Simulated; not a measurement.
**A Fermi-surface study of ThGe in space group Fm-3m**

```xyz
2
Lattice="0.0000 3.0230 3.0230 3.0230 0.0000 3.0230 3.0230 3.0230 0.0000" Properties=species:S:1:pos:R:3 pbc="T T T"
Th    3.0230    3.0230    3.0230
Ge    0.0000    0.0000    0.0000
```

Method: DFT r2SCAN, scalar-relativistic, plane waves, PAW; levels and slopes on a dense k mesh at the converged density. No spin polarisation. k mesh for the levels: 34×34×34. Cell and positions as given, without relaxation.

## 1. The sheets

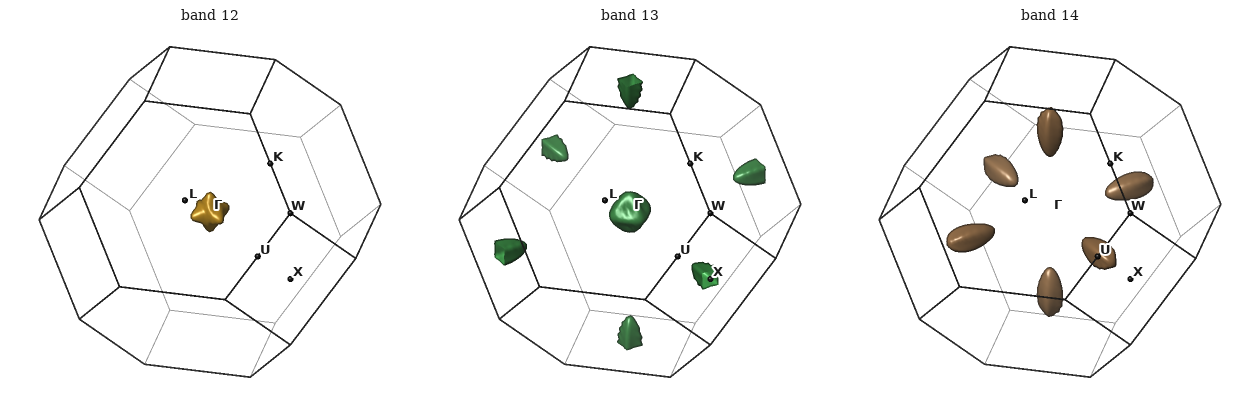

The figure shows the computed Fermi surface of this crystal. Each panel holds one band. The brighter face of a sheet looks towards empty states.

What does each sheet look like, and where are the electron and hole pockets?

Answer. Three bands cross the Fermi level; this is a semimetal: only small electron and hole pockets. One further band (11) crosses it only in tiny pockets, up to 117 meV deep, and is left out of the picture of the sheets.

Band 12: one hole pocket centred at Γ (0.13 % of the zone).
Band 13: one hole pocket centred at Γ (0.21 % of the zone) and three hole pockets centred at X (each 0.12 % of the zone).
Band 14: six electron pockets on the Γ–X line (each 0.12 % of the zone).
A pocket cut by a face of the zone is counted once with the part on the opposite face.

What does the calculation give for N(E_F) and the Drude plasma frequency?

Answer. The density of states at the Fermi level is 0.44 states/eV per primitive cell. The intraband plasma frequency is 1.5 eV in all directions.

## 2. Weight on the atoms

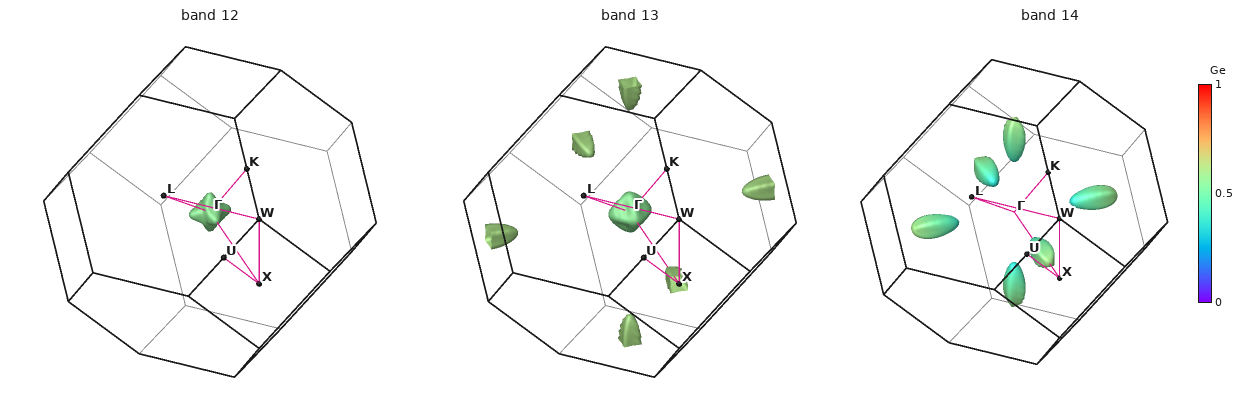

Fermi surface of this crystal, coloured by the weight of the states on Ge (Voronoi cells).

On which elements do the states at the Fermi level lie?

Answer. Band 12: Ge (56 %) and Th (44 %). Band 13: Ge (59 %) and Th (41 %). Band 14: Ge (52 %) and Th (48 %).

## 3. Cuts and bands

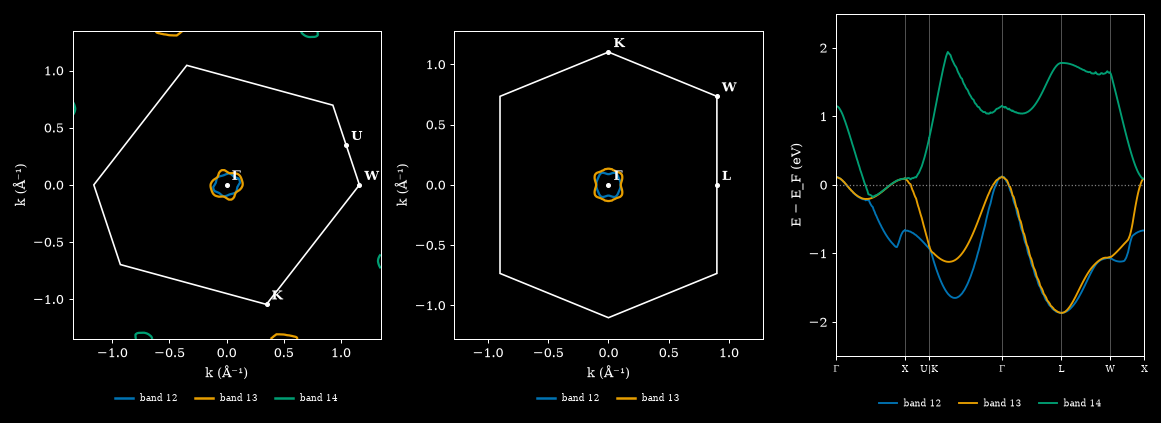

This crystal: cuts through the Fermi surface in the plane through Γ, W and U and the plane through Γ, L and W, and the bands that cross the Fermi level.

For each band, read its level at the labelled points (eV from the Fermi level).

Answer.
```json
{"band": "band 12", "Γ": "+0.12", "X": "−0.66", "L": "−1.87"}
{"band": "band 13", "Γ": "+0.12", "X": "+0.09", "L": "−1.87"}
{"band": "band 14", "Γ": "+1.15", "X": "+0.09", "L": "+1.78"}
```

Negative values are filled states.

Semilocal functionals overstate band overlaps, so a small overlap like this can be a small gap in truth. Spin-orbit coupling is left out; with Th it can split, shift or remove sheets. Necks and pockets thinner than about two mesh steps aren't resolved, so separate pockets may in truth be joined.

Time for the whole run: 43 s on 1 thread of Intel(R) Xeon(R) 6975P-C (Granite Rapids), with other jobs on the host, peak memory 1 GiB.
